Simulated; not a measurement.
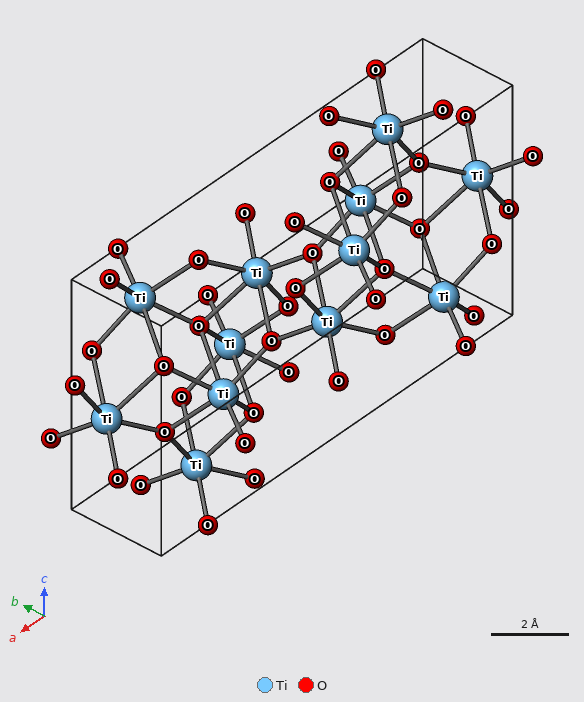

*The structure (ball-and-stick view of the cell 2 times as large as that of the calculation, set on its symmetry axes, seen at an oblique angle; bonded neighbours outside the cell are drawn too).*

**Single-point calculation of TiO$_{2}$**

- system: TiO$_{2}$ (12 atoms in the cell)
- method: DFT PBEsol, scalar-relativistic, plane waves, PAW, no spin polarisation

The structure derives from a Materials Project entry. Figures and captions count atoms from 1; the log counts them from 0 in places.

### Output
```
Engine: dft, x86_64-unknown-linux-gnu
Pseudopotentials: kind: paw
Pseudopotential: Ti, paw, valence charge 12, recommended cutoff 420 eV (normal), Ti.paw
Pseudopotential: O, paw, valence charge 6, recommended cutoff 420 eV (normal), O.paw
Functional definition: PBEsol
  exchange = pbesol_x
  correlation = pbesol_c
Crystal: 12 atoms, lattice volume = 146.706 Å³
Basis set: ecut = 420 eV, 2869 PW (Γ), exchange–correlation on 90×90×90 points (8 copies of the dense FFT grid, shifted against one another)
Bands: 60, of which v1, the nominal top of the filled ones, is band 48 counted from 1 (47 counted from 0)
Symmetry: 4 space group operations
Space group: C2/m (ITA 12), of the structure as read, at distance tolerance 5.3e-5 Å
k-points: 47 of 144
Non-local potential: Ti, projectors of the file, l = 0: 3, l = 1: 2, l = 2: 3, l = 3: 1
Non-local potential: O, projectors of the file, l = 0: 2, l = 1: 2, l = 2: 1
PAW form: soft (Blöchl's): semilocal exchange-correlation on the pseudo side does not see the compensation charge
PAW frozen core: Ti, regenerated for the run's functional, and the local potential with it (the file was generated under x = pbe(κ = 0.804, μ = 0.2195149727645171), c = pbe(β = 0.06672455060314922))
PAW frozen core: O, regenerated for the run's functional, and the local potential with it (the file was generated under x = pbe(κ = 0.804, μ = 0.2195149727645171), c = pbe(β = 0.06672455060314922))
PAW one-centre angular grid: Ti, 590 points (default); XC on 64 Gauss nodes
PAW one-centre angular grid: O, 110 points (default); XC on 64 Gauss nodes
Initial density: superposition of atomic densities (neutral atoms: chi_scale 0, normalization atom), corrected by the library's trained network
Initial wavefunctions: pseudopotential atomic-orbital guess
Functional: x = pbesol(κ = 0.804, μ = 0.12345679012345678), c = pbesol(β = 0.046)
SCF iter   1: F=—  HF=-14399.435092 eV  |F-HF|=—  |Δ(HF+E_count)|=         —  Δρ=1.93e-2  dr2=4.81e-1  ethr=1.77e-3  ⟨swp⟩=4.0  Hψ=10621  notcnv=0
preconditioner: auto → Resta (q_TF=auto, 2.542 Å⁻¹)  ε∞=7.7  [insulator: Δε(μ)=2.517 eV  Ē_g=9.485 eV  σ=0.100 eV  W_gap=1.00  n_scr=44 (ndim 8)  ℏωp=24.5 eV  f_vac=0.131  D(μ)=0.00/eV (n_scr^D=0)  ε∞_Penn≈7.7]
SCF iter   2: F=—  HF=-14399.366356 eV  |F-HF|=—  |Δ(HF+E_count)|=   6.87e-2  Δρ=1.03e-2  dr2=1.40e-1  ethr=5.01e-4  ⟨swp⟩=2.1  Hψ=4890  notcnv=0  defer=253
SCF iter   3: F=—  HF=-14399.341584 eV  |F-HF|=—  |Δ(HF+E_count)|=   2.48e-2  Δρ=2.67e-3  dr2=7.66e-3  ethr=1.46e-4  ⟨swp⟩=2.0  Hψ=4006  notcnv=0  defer=112
automatic band count: iteration 3 solves 57 bands in place of 60: the levels show a gap, and the empty bands left out lie too high to hold charge; the band table lists the bands solved (type scf.n_extra_bands for more)
SCF iter   4: F=—  HF=-14399.340246 eV  |F-HF|=—  |Δ(HF+E_count)|=   1.34e-3  Δρ=7.47e-4  dr2=7.00e-4  ethr=7.98e-6  ⟨swp⟩=2.0  Hψ=4724  notcnv=0  defer=112
SCF iter   5: F=—  HF=-14399.340238 eV  |F-HF|=—  |Δ(HF+E_count)|=   8.35e-6  Δρ=3.67e-4  dr2=2.60e-4  ethr=7.30e-7  ⟨swp⟩=2.0  Hψ=4006  notcnv=0  defer=112
SCF iter   6: F=—  HF=-14399.340244 eV  |F-HF|=—  |Δ(HF+E_count)|=   5.94e-6  Δρ=9.56e-5  dr2=2.07e-5  ethr=2.71e-7  ⟨swp⟩=2.0  Hψ=3682  notcnv=0  defer=112
SCF iter   7: F=—  HF=-14399.340419 eV  |F-HF|=—  |Δ(HF+E_count)|=   1.76e-4  Δρ=1.09e-4  dr2=2.14e-5  ethr=2.16e-8  ⟨swp⟩=2.0  Hψ=4723  notcnv=0  defer=112
SCF iter   8: F=—  HF=-14399.340419 eV  |F-HF|=—  |Δ(HF+E_count)|=   2.58e-7  Δρ=4.11e-5  dr2=3.36e-6  ethr=2.16e-8  ⟨swp⟩=2.0  Hψ=3704  notcnv=0  defer=112
SCF iter   9: F=—  HF=-14399.340420 eV  |F-HF|=—  |Δ(HF+E_count)|=   6.32e-7  Δρ=1.17e-5  dr2=3.50e-7  ethr=3.50e-9  ⟨swp⟩=2.2  Hψ=4075  notcnv=0  defer=112
SCF iter  10: F=—  HF=-14399.340420 eV  |F-HF|=—  |Δ(HF+E_count)|=   5.51e-7  Δρ=8.87e-6  dr2=1.52e-7  ethr=1.04e-10  ⟨swp⟩=10.6  Hψ=11296  notcnv=0
SCF iter  11: F=-14399.340420 eV  HF=-14399.340420 eV  |F-HF|=3.64e-8  |Δ(HF+E_count)|=   5.09e-8  Δρ=7.56e-6  dr2=9.48e-8  ethr=1.04e-10  ⟨swp⟩=5.3  Hψ=9739  notcnv=0
SCF 1 converged in 11 iterations: F = -14399.340420 eV  dr2 = 9.48e-8
  greatest PAW one-centre occupation: 0.999 electrons in one spin orbital (limit 2), on the Ti atom at site 3 (counted from 0), in its partial waves of l = 0
```

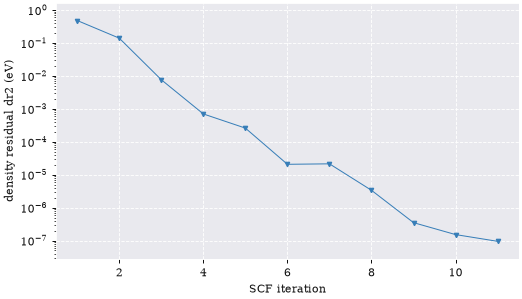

*Convergence of the self-consistent field: density residual dr2 against the SCF iteration.*

The residual falls almost steadily, with no more than small rises.

```
SCF converged after 11 iterations
Free energy (F): -14399.340420 eV
Harris-Foulkes:  -14399.340420 eV  (|F-HF|=3.64e-8)
Internal energy: -14399.340420 eV  (E = F + TS)
E sigma→0 (E₀):  -14399.340420 eV
Fermi energy:    7.395127 eV
--- Per-component energies (eV) ---
  E_band       = -1003.791874
  E_kinetic    = 2479.498656
  E_local      = -7966.047964  (includes V_loc(G=0)·N_el)
  E_nonlocal   = 401.567262
  E_hartree    = 3133.074320
  E_xc         = -970.504873
  E_vxc        = -1235.019469  (∫ρ·V_xc dr)
  E_paw        = -5297.384864  (= ΣΔE_a)
  E_vpaw       = -949.951326  (= ΣTr[D̂ρ^β])
  E_aug_tail   = 0.020031  (compensation charges beyond the density's cutoff)
  E_ewald      = -6180.402828
  E_core_change = 0.839841  (= ΣΔE_core)
  E_smearing   = -0.000000  (= −TS)
  E_closure    = -0.000000  (closes the sum)
  Σ components = -14399.340420   (vs F -14399.340420, Δ=0.00e0)
--- Forces (eV/Å), atoms counted from 1 ---
  atom   1  Ti    -0.00703437     0.00000000     0.15284723
  atom   2  Ti     0.02465125     0.00000000     0.04141456
  atom   3  Ti     0.00703437    -0.00000000    -0.15284723
  atom   4  Ti    -0.02465125     0.00000000    -0.04141456
  atom   5  O     -0.04646879     0.00000000     0.01619368
  atom   6  O      0.13494989     0.00000000     0.00094123
  atom   7  O      0.13258671     0.00000000     0.07210209
  atom   8  O      0.04646879     0.00000000    -0.01619368
  atom   9  O      0.08743457     0.00000000    -0.00969477
  atom  10  O     -0.13258671    -0.00000000    -0.07210209
  atom  11  O     -0.08743457    -0.00000000     0.00969477
  atom  12  O     -0.13494989    -0.00000000    -0.00094123
  max |Σ_I F_I| component: 5.55e-17 eV/Å
--- Stress (GPa, compression-positive) ---
       -6.683115       0.000000      -0.022110
        0.000000      -6.403801      -0.000000
       -0.022110      -0.000000      -6.959665
  P = ⅓ Tr σ = -6.6822 GPa (-66.822 kbar)
--- Band table (eV; the first three rows and the last of 47) ---
  k-point 0: bands = ["-49.8295", "-49.8175", "-49.7321", "-49.7256", "-26.3605", "-26.3110", "-26.2845", "-26.2029", "-26.1534", "-26.1525", "-26.1475", "-26.1162", "-26.0658", "-26.0654", "-26.0530", "-26.0488", "-11.2791", "-10.5661", "-10.1718", "-10.0083", "-9.9665", "-9.8713", "-9.6235", "-9.5341", "1.8696", "1.9283", "2.1492", "2.2319", "2.5904", "2.7923", "2.8223", "2.9726", "3.1785", "3.5498", "4.0378", "4.1062", "4.2313", "4.6830", "4.7087", "4.7411", "4.7996", "4.8350", "5.1479", "5.1482", "5.2785", "5.2884", "5.6813", "5.8598", "8.7530", "9.1014", "9.3448", "9.3473", "9.3818", "9.8518", "10.3750", "10.5256", "10.6570"]
  k-point 1: bands = ["-49.8293", "-49.8177", "-49.7324", "-49.7254", "-26.3578", "-26.3116", "-26.2680", "-26.2051", "-26.1541", "-26.1514", "-26.1481", "-26.1328", "-26.0676", "-26.0667", "-26.0511", "-26.0478", "-11.2316", "-10.5874", "-10.2170", "-10.0147", "-9.9396", "-9.8683", "-9.6443", "-9.5237", "1.8741", "1.9265", "2.1096", "2.1420", "2.7075", "2.8189", "2.8720", "3.0954", "3.2171", "3.3092", "4.1021", "4.2808", "4.2897", "4.5198", "4.5881", "4.7394", "4.8831", "4.9334", "5.0238", "5.1551", "5.3239", "5.3552", "5.6169", "5.7079", "8.7991", "9.1472", "9.3066", "9.3501", "9.4414", "9.7947", "10.2542", "10.5216", "10.5618"]
  k-point 2: bands = ["-49.8290", "-49.8179", "-49.7326", "-49.7252", "-26.3581", "-26.3120", "-26.2239", "-26.2056", "-26.1974", "-26.1543", "-26.1507", "-26.1274", "-26.0690", "-26.0679", "-26.0495", "-26.0470", "-11.1780", "-10.6148", "-10.2513", "-10.0263", "-9.9212", "-9.8655", "-9.6617", "-9.5138", "1.8400", "1.9308", "2.0599", "2.1347", "2.7595", "2.8156", "2.9272", "3.0883", "3.4161", "3.4637", "3.8003", "4.1654", "4.3488", "4.4805", "4.5427", "4.7184", "4.8382", "5.0830", "5.1119", "5.2887", "5.3390", "5.3782", "5.4443", "5.6037", "8.8654", "9.1322", "9.2947", "9.4157", "9.4257", "9.7034", "10.3165", "10.3598", "10.5442"]
  k-point 46: bands = ["-49.8281", "-49.8181", "-49.7329", "-49.7257", "-26.3270", "-26.2647", "-26.2321", "-26.2077", "-26.1753", "-26.1598", "-26.1523", "-26.1479", "-26.1026", "-26.0852", "-26.0675", "-26.0447", "-10.9809", "-10.6790", "-10.1686", "-10.1296", "-10.0347", "-9.8722", "-9.6038", "-9.5886", "2.0206", "2.0436", "2.1768", "2.3060", "2.4175", "2.6444", "2.6774", "3.2821", "3.4037", "3.5767", "4.0551", "4.1112", "4.2376", "4.3289", "4.5650", "4.8267", "4.8380", "4.8442", "4.9267", "4.9393", "5.1853", "5.6286", "5.8173", "5.8385", "9.0103", "9.1241", "9.2634", "9.4260", "9.4505", "9.5570", "10.3013", "10.4937", "10.5899"]
```

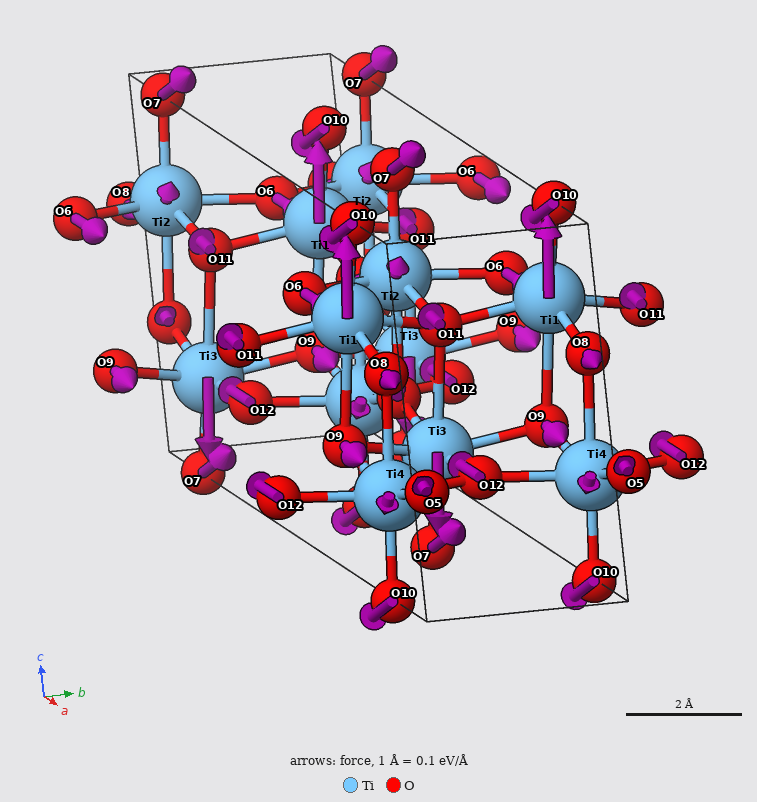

*Forces on the atoms as pink arrows (ball-and-stick view of the cell 2 times as large as that of the calculation, set on its symmetry axes, seen slightly off an axis; bonded neighbours outside the cell are drawn too; atoms are numbered from 1 in the order of the input).*

The largest act on Ti1, Ti3 (0.15 eV/Å); O7, O10 (0.15 eV/Å); O6, O12 (0.13 eV/Å); O9, O11 (0.09 eV/Å), among others. The geometry is not a stationary point of this energy.

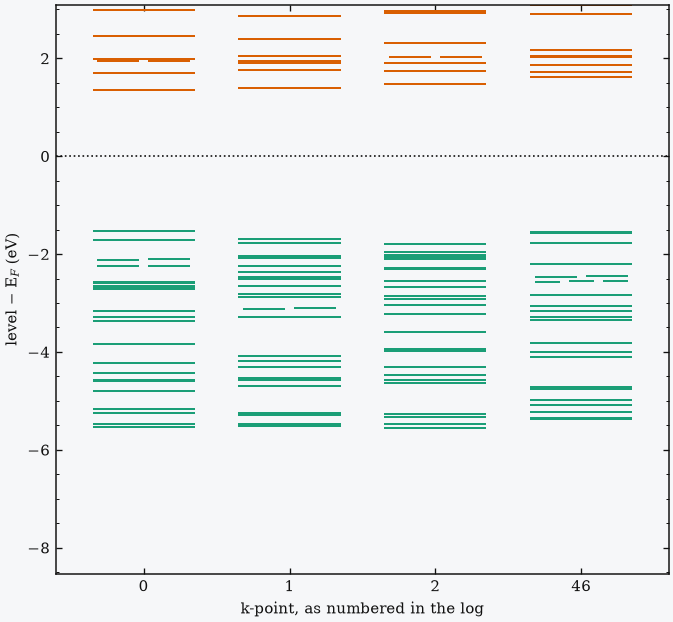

*Kohn–Sham levels near the Fermi level (dotted) at the few k-points that the log prints; levels within 0.02 eV of each other stand side by side.*

Among these points the highest filled and lowest empty levels are 2.89 eV apart; the gap on the full mesh, 2.72 eV, has an edge at a point that isn't printed.

The run was set up as follows.

### Input
```yaml
crystal:
  lattice:
    - [6.1535771931, -1.8834685, 0.0]
    - [6.1535771931, 1.8834685, 0.0]
    - [-1.9283261078, 0.0, 6.3289668713]
  atoms:
    - { symbol: Ti, position: [0.804714, 0.804714, 0.716238] }
    - { symbol: Ti, position: [0.099929, 0.099929, 0.710398] }
    - { symbol: Ti, position: [0.195286, 0.195286, 0.283762] }
    - { symbol: Ti, position: [0.900071, 0.900071, 0.289602] }
    - { symbol: O, position: [0.0583525, 0.0583525, 0.369979] }
    - { symbol: O, position: [0.638069, 0.638069, 0.706603] }
    - { symbol: O, position: [0.1328115, 0.1328115, 0.004709] }
    - { symbol: O, position: [0.9416475, 0.9416475, 0.630021] }
    - { symbol: O, position: [0.7365115, 0.7365115, 0.3475] }
    - { symbol: O, position: [0.8671885, 0.8671885, 0.995291] }
    - { symbol: O, position: [0.2634885, 0.2634885, 0.6525] }
    - { symbol: O, position: [0.361931, 0.361931, 0.293397] }
basis:
  ecutwfc: 420
kpoints:
  mp_grid: { grid: [6, 6, 4] }
hamiltonian:
  xc: pbesol
scf:
  occupations: { method: gaussian, width: 0.1 }
output:
  forces: true
  stress: true
  eigenvalues: true
```

Launch command:
```bash
dft run input.yaml --threads 4 --pin off --max-ram 10240MiB --backend cpu --events-out ev --progress --plain --runs-dir out
```

### Key numbers

- outcome: converged
- space group (tolerance 0.01 Å): C2/m (12)
- electrons treated: 96
- free energy: −14399.3404 eV
- Fermi energy: 7.395 eV
- gap on the k-point mesh: 2.72 eV
- pressure: −6.68 GPa
- largest force (length of the vector): 0.153 eV/Å
- hardware: 4 threads of Intel Xeon @ 2.50GHz (Skylake/Cascade Lake), 189 GiB of memory available, shared host
- wall time: 17 s (CPU time 57 s)
- peak memory: 0.75 GiB

### Notes

The cell is under a tension of 6.7 GPa at this level, so it is not at its equilibrium volume.
